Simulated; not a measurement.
# Mg: 7 runs along one coordinate

System: Mg (Im-3m, 1 atom in the cell).
Method: DFT, PBEsol, PAW with the program's default frozen-core files, scalar-relativistic; elastic constants from stresses of strained cells, no spin polarisation.

The 7 runs differ only in the geometry, by an even scaling of the cell at fixed fractional positions. The structure derives from an entry of the Crystallography Open Database.

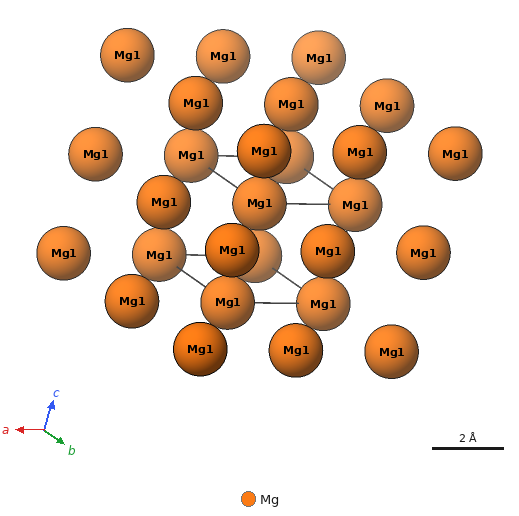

Figure 1. The structure of run 4 (spheres-only view of the cell of the calculation, repeated 2 × 2 × 2, seen at an oblique angle; atoms are numbered from 1 in the order of the input).

## Input of run 4
```yaml
crystal:
  lattice:
    - [-1.72480667662, 1.72480667662, 1.72480667662]
    - [1.72480667662, -1.72480667662, 1.72480667662]
    - [1.72480667662, 1.72480667662, -1.72480667662]
  atoms:
    - { symbol: Mg, position: [0.0, 0.0, 0.0] }
kpoints:
  mp_grid: { grid: [26, 26, 26] }
scf:
  occupations: { method: fermi_dirac, width: 0.05 }
hamiltonian:
  xc: pbesol
  pseudopotentials: { kind: paw }
elastic:
  mode: relaxed_ion
  stencil: two_point
  amplitude: 0.005
```

Command:
```bash
dft run input.yaml --threads 1 --pin off --max-ram 3072MiB --backend cpu --events-out ev --progress --plain --runs-dir out
```

Lattice vectors (Å) and fractional positions of run 4:
```
  -1.724807    1.724807    1.724807
   1.724807   -1.724807    1.724807
   1.724807    1.724807   -1.724807
Mg  0.000000  0.000000  0.000000
```

Run 6 differs from it as follows:
```diff
-    - [-1.72480667662, 1.72480667662, 1.72480667662]
-    - [1.72480667662, -1.72480667662, 1.72480667662]
-    - [1.72480667662, 1.72480667662, -1.72480667662]
+    - [-1.76275145052, 1.76275145052, 1.76275145052]
+    - [1.76275145052, -1.76275145052, 1.76275145052]
+    - [1.76275145052, 1.76275145052, -1.76275145052]
```

## Results, with one run withheld

```tsv
run	volume per atom (Å³)	free energy per atom, from the lowest run given (meV)	pressure (GPa)
1	17.497	190.16	14.99
2	18.626	103.03	9.97
3	19.479	58.21	6.97
4	20.525	22.78	4.00
5	21.389	6.69	2.03
6	21.910	?	?
7	22.478	0.00	0.02
```

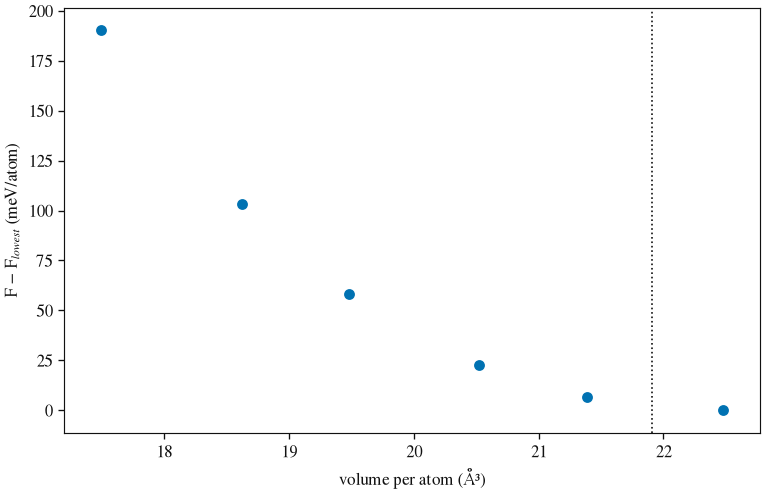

Figure 2. Free energy per atom of the runs given; the dotted line marks run 6.

Fit the runs given and predict run 6.

A cubic polynomial in V^(−2/3) (the Birch–Murnaghan form), fitted to the 6 runs given, misses them by under 0.01 meV per atom. With x = V^(−2/3) − 0.13626 Å⁻², it reads F = 42.272 + 7845.3 x + 3.6219e+05 x² − 1.6816e+05 x³ (meV per atom). At run 6 it gives 1.78 meV per atom, and the run itself gives 1.79. The slope of the fit gives a pressure −dF/dV of 1.01 GPa there, and the run prints 1.01 GPa. The fit has no minimum inside this range.

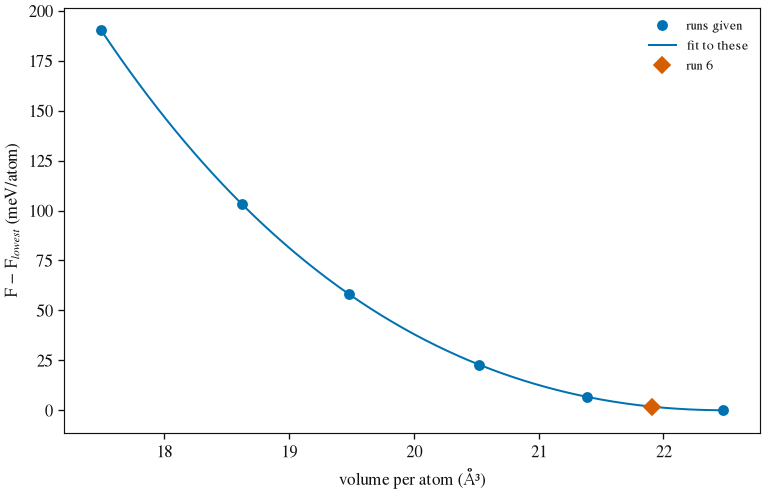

Figure 3. The fit and the withheld run.

## Output, shortened to warnings, some set-up lines, iterations and results (run 6)
```
Basis set: ecut = 420 eV, 429 PW (Γ), exchange–correlation on 48×48×48 points (8 copies of the dense FFT grid, shifted against one another)
Symmetry: 48 space group operations
k-points: 511 of 17576
Initial density: superposition of atomic densities (neutral atoms: chi_scale 0, normalization atom), corrected by the library's trained network
[...]
SCF iter   1: F=—  HF=-1912.023437 eV  |F-HF|=—  |Δ(HF+E_count)|=         —  Δρ=2.03e-3  dr2=3.36e-4  ethr=1.77e-3  ⟨swp⟩=5.9  Hψ=33026  notcnv=0
SCF iter   2: F=—  HF=-1912.022957 eV  |F-HF|=—  |Δ(HF+E_count)|=   4.80e-4  Δρ=5.22e-4  dr2=2.24e-5  ethr=3.36e-6  ⟨swp⟩=2.2  Hψ=11226  notcnv=0
SCF iter   3: F=—  HF=-1912.022936 eV  |F-HF|=—  |Δ(HF+E_count)|=   2.10e-5  Δρ=7.85e-5  dr2=6.81e-7  ethr=2.24e-7  ⟨swp⟩=2.0  Hψ=7114  notcnv=0  defer=1
SCF iter   4: F=—  HF=-1912.022936 eV  |F-HF|=—  |Δ(HF+E_count)|=   2.35e-7  Δρ=1.27e-5  dr2=1.14e-8  ethr=6.81e-9  ⟨swp⟩=2.3  Hψ=6946  notcnv=0  defer=1
SCF iter   5: F=—  HF=-1912.022936 eV  |F-HF|=—  |Δ(HF+E_count)|=   1.71e-8  Δρ=1.21e-6  dr2=7.11e-11  ethr=1.14e-10  ⟨swp⟩=2.0  Hψ=7156  notcnv=0  defer=1
[... 21 lines ...]
SCF iter   1: F=—  HF=-1912.022871 eV  |F-HF|=—  |Δ(HF+E_count)|=         —  Δρ=1.75e-6  dr2=8.99e-10  ethr=8.95e-12  ⟨swp⟩=2.2  Hψ=210475  notcnv=0  defer=16
SCF iter   2: F=—  HF=-1912.022870 eV  |F-HF|=—  |Δ(HF+E_count)|=   7.34e-7  Δρ=8.13e-7  dr2=1.93e-10  ethr=8.95e-12  ⟨swp⟩=1.9  Hψ=24694  notcnv=0  defer=16
SCF iter   3: F=—  HF=-1912.022870 eV  |F-HF|=—  |Δ(HF+E_count)|=  4.07e-11  Δρ=7.69e-8  dr2=5.12e-13  ethr=1.93e-12  ⟨swp⟩=1.0  Hψ=22210  notcnv=0  defer=16
SCF iter   4: F=-1912.022870 eV  HF=-1912.022870 eV  |F-HF|=6.82e-13  |Δ(HF+E_count)|=  1.36e-12  Δρ=2.08e-8  dr2=3.84e-14  ethr=1.00e-12  ⟨swp⟩=4.2  Hψ=69711  notcnv=0
SCF 5 converged in 4 iterations: F = -1912.022870 eV  dr2 = 3.84e-14
SCF converged after 7 iterations
Free energy (F): -1912.022936 eV
Harris-Foulkes:  -1912.022936 eV  (|F-HF|=6.82e-13)
Internal energy: -1912.019587 eV  (E = F + TS)
E sigma→0 (E₀):  -1912.021262 eV
Entropy (-TS):   -0.003349 eV (-3.349 meV/atom)
Fermi energy:    6.042115 eV
--- Per-component energies (eV) ---
  E_band       = -352.181231
  E_kinetic    = 75.148033
  E_local      = -1601.530511  (includes V_loc(G=0)·N_el)
  E_nonlocal   = 96.393725
  E_hartree    = 570.632288
  E_xc         = -28.289968
  E_vxc        = -36.681779  (∫ρ·V_xc dr)
  E_paw        = -281.223557  (= ΣΔE_a)
  E_vpaw       = -26.775274  (= ΣTr[D̂ρ^β])
  E_aug_tail   = -0.000003  (compensation charges beyond the density's cutoff)
  E_ewald      = -743.208458
  E_core_change = 0.058862  (= ΣΔE_core)
  E_smearing   = -0.003349  (= −TS)
  E_closure    = 0.000000  (closes the sum)
  Σ components = -1912.022936   (vs F -1912.022936, Δ=0.00e0)
--- Forces (eV/Å), atoms counted from 1 ---
  atom   1  Mg     0.00000000     0.00000000    -0.00000000
  max |Σ_I F_I| component: 3.70e-32 eV/Å
--- Stress (GPa, compression-positive) ---
        1.008471       0.000000      -0.000000
        0.000000       1.008471       0.000000
       -0.000000      -0.000000       1.008471
  P = ⅓ Tr σ = 1.0085 GPa (10.085 kbar)
--- Elastic constants: 2 strain directions × 2 members + reference (group order 48) ---
  dense FFT box of the reference and of every strained cell: 24×24×24
  strains applied: 11, 23; error gains: componentwise 1.00 (the most a stress slope's error grows in a printed constant), spectral 1.73 (1 for all six strains in a standard setting)
  C = ∂σ_k/∂η_j (tension-positive GPa; Voigt order 11 22 33 23 13 12):
        35.640     42.850     42.850      0.000      0.000      0.000
        42.850     35.640     42.850     -0.000      0.000     -0.000
        42.850     42.850     35.640     -0.000     -0.000      0.000
         0.000      0.000     -0.000     37.994      0.000     -0.000
        -0.000      0.000     -0.000     -0.000     37.994      0.000
         0.000     -0.000      0.000     -0.000      0.000     37.994
  reference stress σ⁰ (GPa):     -1.008     -1.008     -1.008      0.000      0.000     -0.000
  C* (energy form; C + prestress term) asymmetry max|C*_kj − C*_jk| = 2.132e-14 GPa — a small one proves nothing (zero by symmetry where the batch's group is 432, −43m or m−3m); a large one is finite-difference/SCF noise where every solve meets its electron count
  moduli (Voigt/Reuss/Hill, GPa): K = 40.45/40.45/40.45   G = 21.35/-10.51/5.42   E = 15.57   ν = 0.436
  mechanically stable: NO (min eigenvalue of sym C = -7.21 GPa)
[...]
```

Run times: 7 timed runs behind this (PBEsol elastic-constant) needed 50 to 75 s of wall time each (median 63 s), on one thread of Intel Xeon Platinum 8488C (Sapphire Rapids). The hosts were shared with other jobs. The program was a development build.
